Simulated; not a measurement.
## Run report: Ga₂₃SnAs₂₄ (charge +1), single-point calculation (part 1 of 2)

System: Ga₂₃SnAs₂₄ (defect cell, 48 atoms in the cell, total charge +1).
Method: DFT PBE, scalar-relativistic, plane waves, PAW, spin-polarised.

The structure derives from a Materials Project entry.

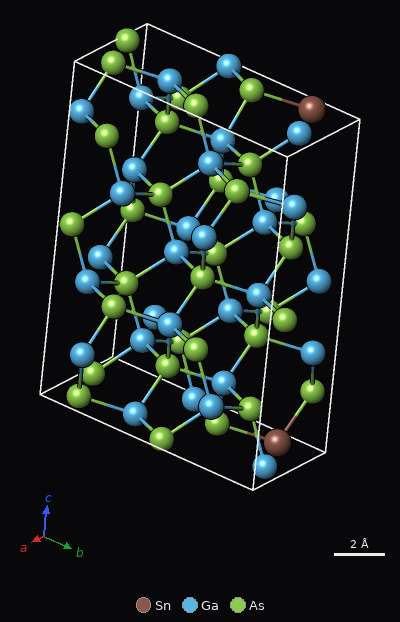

Fig. 1: The structure (ball-and-stick view of the cell of the calculation, seen slightly off an axis). Near neighbours in the crystal (not all of them lie inside the picture): Sn has 4 As at 2.62 to 2.63 Å; Ga has 4 As at 2.43 to 2.48 Å; As has 3 Ga at 2.44 to 2.46 Å and 1 Sn at 2.62 to 2.63 Å; As has 4 Ga at 2.43 to 2.48 Å.

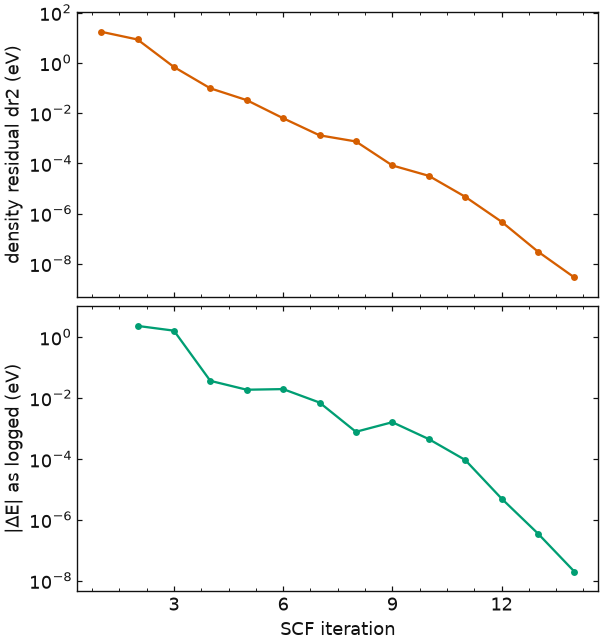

Fig. 2: Convergence of the self-consistent field: density residual dr2 and size of the energy change against the SCF iteration. The residual falls at every step.

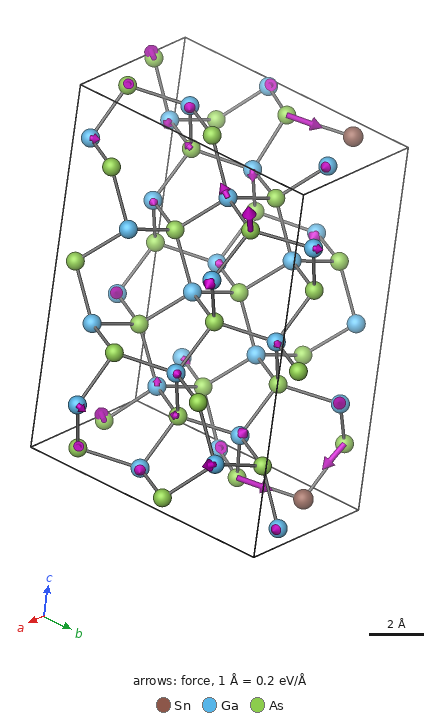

Fig. 3: Forces on the atoms as pink arrows (ball-and-stick view of the cell of the calculation, seen slightly off an axis); the smallest are left out. The largest act on As37 (0.29 eV/Å); As39, As48 (0.26 eV/Å); As25 (0.19 eV/Å); Ga10, Ga13, Ga15 (0.13 eV/Å), among others. Atoms are counted from 1 in the order of the input and aren't labelled in the picture. The geometry is not a stationary point of this energy.

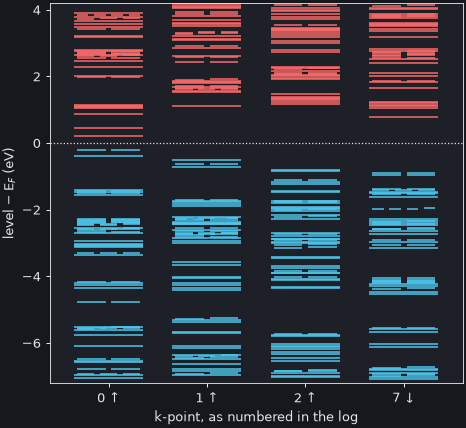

Fig. 4: Kohn–Sham levels near the Fermi level (dotted) at the few k-points that the log prints; levels within 0.02 eV of each other stand side by side. Among these points the highest filled and lowest empty levels are 0.43 eV apart, which is the gap on the mesh.

The input and output of the run follow.

**Input**
```yaml
crystal:
  lattice:
    - [5.990386, -3.458551, 6.586109]
    - [-5.990386, 3.458551, 6.586109]
    - [-5.990386, -10.375652, -6.586108]
  atoms:
    - { symbol: Sn, position: [0.1648314453, 0.8306054184, -6.61198e-05], spin: 0.2 }
    - { symbol: Ga, position: [0.6665820582, 0.3338255864, -9.3672e-05] }
    - { symbol: Ga, position: [0.8301338977, 1.0027171234, 0.8314842421] }
    - { symbol: Ga, position: [0.33383428, 0.4971858981, 0.8296579901] }
    - { symbol: Ga, position: [0.4993818419, 0.1648792508, 0.6656333373] }
    - { symbol: Ga, position: [1.0000525386, 0.6643267347, 0.6623170956] }
    - { symbol: Ga, position: [0.1670275891, 0.3328839832, 0.4998038614] }
    - { symbol: Ga, position: [0.6672553872, 0.8329954673, 0.5000576358] }
    - { symbol: Ga, position: [0.8336965241, 0.4991047132, 0.3342024311] }
    - { symbol: Ga, position: [0.3377357004, 1.001952042, 0.3375461006] }
    - { symbol: Ga, position: [0.5041762598, 0.6674508527, 0.1702633302] }
    - { symbol: Ga, position: [0.9986484749, 0.1711114118, 0.1683182132] }
    - { symbol: Ga, position: [0.0808774038, 0.4111852319, -2.1304e-06] }
    - { symbol: Ga, position: [0.5873663164, 0.91545162, 1.40297e-05] }
    - { symbol: Ga, position: [0.744439624, 0.579027948, 0.8310900371] }
    - { symbol: Ga, position: [0.2491790952, 0.0854113498, 0.8303427103] }
    - { symbol: Ga, position: [0.4167207784, 0.7495708394, 0.6657892656] }
    - { symbol: Ga, position: [0.9154342791, 0.2494445799, 0.6657265145] }
    - { symbol: Ga, position: [0.0828602451, 0.9172127522, 0.4995877859] }
    - { symbol: Ga, position: [0.5832762024, 0.4175912938, 0.5004923227] }
    - { symbol: Ga, position: [0.7509052899, 0.0837346127, 0.3341655807] }
    - { symbol: Ga, position: [0.249670503, 0.5836527708, 0.3342506432] }
    - { symbol: Ga, position: [0.4189435844, 0.2550505924, 0.1696458254] }
    - { symbol: Ga, position: [0.9134679474, 0.7479245436, 0.169010869] }
    - { symbol: As, position: [0.3642600376, 0.0311212591, -0.0001473587], spin: 0.2 }
    - { symbol: As, position: [0.8548220438, 0.5220998869, 3.28688e-05] }
    - { symbol: As, position: [0.0194337761, 0.185763422, 0.8319715104] }
    - { symbol: As, position: [0.5188466134, 0.687270038, 0.8327815161] }
    - { symbol: As, position: [0.6860193483, 0.3514314581, 0.6653724919] }
    - { symbol: As, position: [0.187383397, 0.8537084408, 0.6660674303] }
    - { symbol: As, position: [0.353622217, 0.5197075375, 0.4999766245] }
    - { symbol: As, position: [0.8536589305, 0.0197503589, 0.5000124767] }
    - { symbol: As, position: [0.0206956939, 0.6860952796, 0.3347079897] }
    - { symbol: As, position: [0.5213572558, 0.1876273407, 0.3338989737] }
    - { symbol: As, position: [0.6861226436, 0.8544786248, 0.1672036685] }
    - { symbol: As, position: [0.1875330008, 0.3537156102, 0.1679883041] }
    - { symbol: As, position: [0.2782467821, 0.5861412896, 5.38682e-05], spin: 0.2 }
    - { symbol: As, position: [0.7723304544, 0.1044713923, -7.79211e-05] }
    - { symbol: As, position: [0.9207011493, 0.7652902672, 0.8210120317], spin: 0.2 }
    - { symbol: As, position: [0.4386662223, 0.2706501065, 0.8323444511] }
    - { symbol: As, position: [0.6021080907, 0.935900492, 0.6651822797] }
    - { symbol: As, position: [0.102729974, 0.4360551708, 0.6658299093] }
    - { symbol: As, position: [0.2697529766, 0.10437527, 0.5009024438] }
    - { symbol: As, position: [0.7687502925, 0.6033071286, 0.4989503317] }
    - { symbol: As, position: [0.9368575715, 0.2706063078, 0.3346299093] }
    - { symbol: As, position: [0.4368983337, 0.770168487, 0.3341069365] }
    - { symbol: As, position: [0.6062901548, 0.4381882543, 0.1674947123] }
    - { symbol: As, position: [0.0998327503, 0.9443489535, 0.1789127325], spin: 0.2 }
magnetization:
  spin_polarized: true
total_charge: 1
basis:
  ecutwfc: 420
  fft_grid_basis: typed
kpoints:
  mp_grid: { grid: [2, 2, 2] }
hamiltonian:
  xc: pbe
  pseudopotentials: { kind: paw }
scf:
  occupations: { method: gaussian, width: 0.05 }
output:
  forces: true
  stress: false
  eigenvalues: true
  bader: true
  write_density: true
  volumetric_format: npy
  populations: true
```

Launched with:
```bash
dft run input.yaml --threads 8 --pin off --max-ram 16384MiB --backend cpu --events-out ev --progress --plain --runs-dir out
```

**Log**
```
Engine: dft, x86_64-unknown-linux-gnu
Pseudopotentials: kind: paw
Pseudopotential: Sn, paw, valence charge 14, recommended cutoff 420 eV (normal), Sn.paw
Pseudopotential: Ga, paw, valence charge 13, recommended cutoff 420 eV (normal), Ga.paw
Pseudopotential: As, paw, valence charge 15, recommended cutoff 420 eV (normal), As.paw
Functional definition: PBE
  parameter kappa = 0.804
  parameter beta = 0.06672455060314922
  exchange = pbe_x(kappa = kappa, mu = beta*pi^2/3)
  correlation = pbe_c(beta = beta)
Crystal: 48 atoms, lattice volume = 1091.611 Å³
Basis set: ecut = 420 eV, 21217 PW (Γ), exchange–correlation on 128×128×192 points (8 copies of the dense FFT grid, shifted against one another)
Bands: 404, of which v1, the nominal top of the filled ones, is band 336 counted from 1 (335 counted from 0)
Symmetry: 1 space group operations
Space group: P1 (ITA 1), of the structure as read, at distance tolerance 1.0e-4 Å
Magnetic group: BNS 1.1 (UNI 1), of the structure as read, at distance tolerance 1.0e-4 Å
k-points: 8
Non-local potential: Sn, projectors of the file, l = 0: 2, l = 1: 2, l = 2: 2, l = 3: 2
Non-local potential: Ga, projectors of the file, l = 0: 2, l = 1: 2, l = 2: 3, l = 3: 1
Non-local potential: As, projectors of the file, l = 0: 2, l = 1: 2, l = 2: 3, l = 3: 1
PAW form: soft (Blöchl's): semilocal exchange-correlation on the pseudo side does not see the compensation charge
PAW one-centre angular grid: Sn, 590 points (default); XC on 64 Gauss nodes
PAW one-centre angular grid: Ga, 590 points (default); XC on 64 Gauss nodes
PAW one-centre angular grid: As, 590 points (default); XC on 64 Gauss nodes
Initial density: superposition of atomic densities (chi_scale 0.1, normalization cell)
Starting moments: Σ|m| = 1 μB on 5 of 48 sites
Initial wavefunctions: pseudopotential atomic-orbital guess
Functional: x = pbe(κ = 0.804, μ = 0.2195149727645171), c = pbe(β = 0.06672455060314922)
iter 1 solved again at ethr=2.59e-3 eV; its pass at ethr=3.10e-3 eV (dr2=1.74e1 eV) is discarded
SCF iter   1: F=—  HF=-209608.408462 eV  |F-HF|=—  |Δ(HF+E_count)|=         —  Δρ=1.96e-2 (↑1.92e-2 ↓1.96e-2)  dr2=1.74e1  dr2_m=2.25e-1  M=0.000 μB ∫|m|=0.085 μB  β_m=0.30  ethr=2.59e-3  ⟨swp⟩=1.1  Hψ=32585  notcnv=0
preconditioner: auto → Resta (q_TF=auto, 2.516 Å⁻¹)  ε∞=3.7  [insulator: Δε(μ)=0.615 eV  Ē_g=14.310 eV  σ=0.050 eV  W_gap=1.00  n_scr=300 (ndim 8)  ℏωp=23.4 eV  f_vac=0.014  D(μ)=0.00/eV (n_scr^D=0)  ε∞_Penn≈3.7]
spin=Collinear: Resta preconditioning applied to the charge; magnetization (m = ρ↑ − ρ↓) channel mixes plain (no charge-response kernel on spin).
SCF iter   2: F=—  HF=-209606.060155 eV  |F-HF|=—  |Δ(HF+E_count)|=    2.35e0  Δρ=1.44e-2 (↑1.42e-2 ↓1.44e-2)  dr2=8.57e0  dr2_m=1.11e-1  M=0.000 μB ∫|m|=0.063 μB  β_m=0.30  ethr=2.59e-3  ⟨swp⟩=2.5  Hψ=7572  notcnv=0
SCF iter   3: F=—  HF=-209604.420175 eV  |F-HF|=—  |Δ(HF+E_count)|=    1.64e0  Δρ=4.43e-3 (↑4.17e-3 ↓4.43e-3)  dr2=6.89e-1  dr2_m=5.48e-2  M=0.000 μB ∫|m|=0.048 μB  β_m=0.30  ethr=1.28e-3  ⟨swp⟩=2.4  Hψ=8842  notcnv=0  defer=986
SCF iter   4: F=—  HF=-209604.383414 eV  |F-HF|=—  |Δ(HF+E_count)|=   3.68e-2  Δρ=2.28e-3 (↑2.15e-3 ↓2.28e-3)  dr2=9.74e-2  dr2_m=2.70e-2  M=0.000 μB ∫|m|=0.036 μB  β_m=0.30  ethr=1.03e-4  ⟨swp⟩=2.2  Hψ=10705  notcnv=0  defer=986
SCF iter   5: F=—  HF=-209604.402247 eV  |F-HF|=—  |Δ(HF+E_count)|=   1.88e-2  Δρ=1.45e-3 (↑1.44e-3 ↓1.45e-3)  dr2=3.30e-2  dr2_m=1.34e-2  M=0.000 μB ∫|m|=0.027 μB  β_m=0.30  ethr=1.45e-5  ⟨swp⟩=2.0  Hψ=6625  notcnv=0  defer=986
SCF iter   6: F=—  HF=-209604.421985 eV  |F-HF|=—  |Δ(HF+E_count)|=   1.97e-2  Δρ=9.26e-4 (↑9.26e-4 ↓8.77e-4)  dr2=6.28e-3  dr2_m=6.63e-3  M=0.000 μB ∫|m|=0.021 μB  β_m=0.30  ethr=4.90e-6  ⟨swp⟩=2.0  Hψ=10534  notcnv=0  defer=986
SCF iter   7: F=—  HF=-209604.429117 eV  |F-HF|=—  |Δ(HF+E_count)|=   7.13e-3  Δρ=6.05e-4 (↑6.05e-4 ↓5.97e-4)  dr2=1.31e-3  dr2_m=3.28e-3  M=0.000 μB ∫|m|=0.016 μB  β_m=0.30  ethr=9.34e-7  ⟨swp⟩=2.0  Hψ=8934  notcnv=0  defer=986
Mixer restart at iter 7: flushing history
spin-set hold released at iteration 7 (site moments contracting): the magnetisation degrees of freedom join the quasi-Newton model from the next iteration; the mixer history was flushed
SCF iter   8: F=—  HF=-209604.429896 eV  |F-HF|=—  |Δ(HF+E_count)|=   7.79e-4  Δρ=4.26e-4 (↑4.26e-4 ↓4.23e-4)  dr2=7.45e-4  dr2_m=1.62e-3  M=0.000 μB ∫|m|=0.012 μB  β_m=0.65  ethr=1.95e-7  ⟨swp⟩=2.5  Hψ=8598  notcnv=0  defer=986
SCF iter   9: F=—  HF=-209604.431504 eV  |F-HF|=—  |Δ(HF+E_count)|=   1.61e-3  Δρ=4.15e-5 (↑4.15e-5 ↓4.04e-5)  dr2=8.26e-5  dr2_m=1.20e-6  M=0.000 μB ∫|m|=0.002 μB  β_m=0.62  ethr=1.11e-7  ⟨swp⟩=2.0  Hψ=7974  notcnv=0  defer=986
SCF iter  10: F=—  HF=-209604.431954 eV  |F-HF|=—  |Δ(HF+E_count)|=   4.50e-4  Δρ=2.18e-5 (↑2.18e-5 ↓2.14e-5)  dr2=3.20e-5  dr2_m=4.13e-7  M=-0.000 μB ∫|m|=0.001 μB  β_m=0.81  ethr=1.23e-8  ⟨swp⟩=2.0  Hψ=11897  notcnv=0  defer=986
SCF iter  11: F=—  HF=-209604.432047 eV  |F-HF|=—  |Δ(HF+E_count)|=   9.28e-5  Δρ=9.29e-6 (↑9.29e-6 ↓8.99e-6)  dr2=4.70e-6  dr2_m=6.19e-9  M=0.000 μB ∫|m|=0.000 μB  β_m=0.71  ethr=4.76e-9  ⟨swp⟩=2.0  Hψ=8854  notcnv=0  defer=986
SCF iter  12: F=—  HF=-209604.432052 eV  |F-HF|=—  |Δ(HF+E_count)|=   5.00e-6  Δρ=3.39e-6 (↑3.32e-6 ↓3.39e-6)  dr2=4.75e-7  dr2_m=4.70e-9  M=0.000 μB ∫|m|=0.000 μB  β_m=0.69  ethr=6.99e-10  ⟨swp⟩=2.0  Hψ=10854  notcnv=0  defer=986
SCF iter  13: F=—  HF=-209604.432052 eV  |F-HF|=—  |Δ(HF+E_count)|=   3.54e-7  Δρ=9.43e-7 (↑9.43e-7 ↓9.36e-7)  dr2=3.07e-8  dr2_m=2.06e-9  M=0.000 μB ∫|m|=0.000 μB  β_m=0.79  ethr=1.49e-11  ⟨swp⟩=10.6  Hψ=32272  notcnv=0
SCF iter  14: F=-209604.432052 eV  HF=-209604.432052 eV  |F-HF|=5.24e-10  |Δ(HF+E_count)|=   1.99e-8  Δρ=2.99e-7 (↑2.99e-7 ↓2.88e-7)  dr2=2.87e-9  dr2_m=2.28e-10  M=0.000 μB ∫|m|=0.000 μB  ethr=4.57e-12  ⟨swp⟩=3.2  Hψ=18133  notcnv=0
SCF 1 converged in 14 iterations: F = -209604.432052 eV  dr2 = 2.87e-9
  greatest PAW one-centre occupation: 0.999 electrons in one spin orbital (limit 2), on the As atom at site 24 (counted from 0), in its partial waves of l = 2
WARN: the starting moments were not kept: the SCF closed with an absolute magnetisation of 4.9e-5 μB, where they sum to 1 μB in size (5 sites). That is at most 0.1 of that sum. Measured as dr2_m measures the in/out step, that magnetisation stands 3.2e-11 eV from none, at or under the dr2_threshold of 1.0e-7 eV: it is no larger than a step whose dr2_m would equal this threshold. The system may hold no moment; this SCF shows only that its start led to no more than that. To try another start: raise the starting moments (crystal.atoms[].spin, magnetization.per_species, magnetization.initial_magnetization, or on a non-collinear deck that types none of these the spinor_matrix: blocks that start its atoms; where the total moment is fixed, keep their sum and leave initial_magnetization as it is; typed ones take the place of any that the run laid by itself, positive ones on a crystal's lanthanoids without a Hubbard term where scf.initial_density.shell_occupations: [] is typed) or, if the notice of its spin-set hold's release reads "site moments contracting" or "site moments show no strong build", lengthen the hold (scf.mixing.spin_hold: { on: { confirm: 4 } }). Each may lead to a state that holds a moment. A second SCF, from the converged charge density, with the starting moments and any scf.initial_density.shell_occupations laid on it anew, would have followed, and was not run: the deck does not ask for one (magnetization.retry_lost_moments is false, the default). To let it run, set magnetization.retry_lost_moments: true and run the deck again, where that key's refused combinations let it; where memory then withholds it, that run's warning says so.
SCF converged after 14 iterations
Magnetization: 0.0000 μB (336.0000 up, 336.0000 down)
Absolute magnetization: 0.0000 μB (∫|ρ↑−ρ↓|, with the PAW one-centre terms)
Spin contamination: 0.0000 ħ² per cell (⟨S²⟩ above its minimum at these occupations)
Per-site moments (μB) at R_I (Å): [(7.683081369697225e-7, 1.0805912531544322), (-2.2913490203262095e-8, 1.0096028213428878), (4.2484902733971253e-7, 1.004495487408946), (4.182995358252341e-7, 1.0041597245088394), (4.937667396147422e-8, 1.0058401979500633), (4.0259193782200126e-7, 1.0053122839793336), (-2.44229808426923e-8, 1.0060268368574363), (-2.4857036889144752e-8, 1.0060810161941762), (4.9620171392374906e-8, 1.006023355711055), (4.022856747206046e-7, 1.0054038559308793), (4.167242190337957e-7, 1.004179361810756), (4.2530583277562204e-7, 1.0046984568404722), (3.838764411616468e-7, 1.0063346433929796), (3.94180523684688e-7, 1.0069871683098988), (4.1020270225909966e-7, 1.0052688074017417), (3.9988763167682755e-7, 1.0069191020975687), (-5.818879922278687e-8, 1.008588456877478), (-4.529554552426445e-8, 1.0066421609671674), (-3.473510123156966e-8, 1.0075598050289594), (-3.437084867465323e-8, 1.0075830084208854), (-5.8409802778997284e-8, 1.0086230980959847), (-4.543158103548663e-8, 1.0066061503586226), (4.025609804517653e-7, 1.0069254925503799), (4.1211763952285954e-7, 1.005022698260515), (-2.7689849727010614e-6, 1.0096110239501241), (2.366553530839737e-8, 1.0111133590084735), (7.469400770180349e-8, 1.0063346433929796), (7.173207856009834e-8, 1.0059741339947887), (1.047664355548913e-7, 1.0052688074017417), (1.1774026738048277e-8, 1.0086597331473508), (-1.3330621150226758e-8, 1.0075830084208854), (-1.2953603053983634e-8, 1.0075598050289594), (1.0495439085536697e-7, 1.005022698260515), (1.1624101646189327e-8, 1.008512509363253), (7.135342605499888e-8, 1.0061017610887306), (7.60216691601588e-8, 1.006353061329221), (-2.6706156290426317e-6, 1.0081972017843333), (9.644683028772962e-8, 1.0072688717766642), (-2.7009106563298346e-6, 1.007879234829879), (1.9435054098451202e-7, 1.0041597245088394), (1.5185307655629811e-7, 1.004495487408946), (3.098633410773766e-8, 1.0062017742417124), (1.3244818190102322e-7, 1.0054038559308793), (1.3250623245559579e-7, 1.0053122839793336), (1.5037591161920164e-7, 1.0046984568404722), (3.0995371581187365e-8, 1.006290849078946), (1.9466855167141583e-7, 1.004179361810756), (-2.7001673675876417e-6, 1.0075706333841379)]
Free energy (F): -209604.432052 eV
Harris-Foulkes:  -209604.432052 eV  (|F-HF|=5.24e-10)
Internal energy: -209604.432052 eV  (E = F + TS)
E sigma→0 (E₀):  -209604.432052 eV
Fermi energy:    8.516287 eV
--- Per-component energies (eV) ---
  E_band       = -7530.240262
  E_kinetic    = 5328.286680
  E_local      = -93256.785032  (includes V_loc(G=0)·N_el)
  E_nonlocal   = -6353.068235
  E_hartree    = 47170.664485
  E_xc         = -3866.415093
  E_vxc        = -3324.960120  (∫ρ·V_xc dr)
  E_paw        = -93936.879515  (= ΣΔE_a)
  E_vpaw       = -4265.035740  (= ΣTr[D̂ρ^β])
  E_aug_tail   = -0.002744  (compensation charges beyond the density's cutoff)
  E_ewald      = -64690.232599
  E_smearing   = -0.000000  (= −TS)
  E_closure    = 0.000000  (closes the sum)
  E_deformation_potential = 14.180328  (in the stress; not in F)
  Σ components = -209604.432052   (vs F -209604.432052, Δ=0.00e0)
```

Time and hardware: the run behind this (48 atoms in its input) took 4.6 min of wall time on 8 threads of Intel Xeon Platinum 8259CL (Skylake/Cascade Lake), with a peak memory of 12 GiB. The host was shared, so the time is rough. The program was a development build.
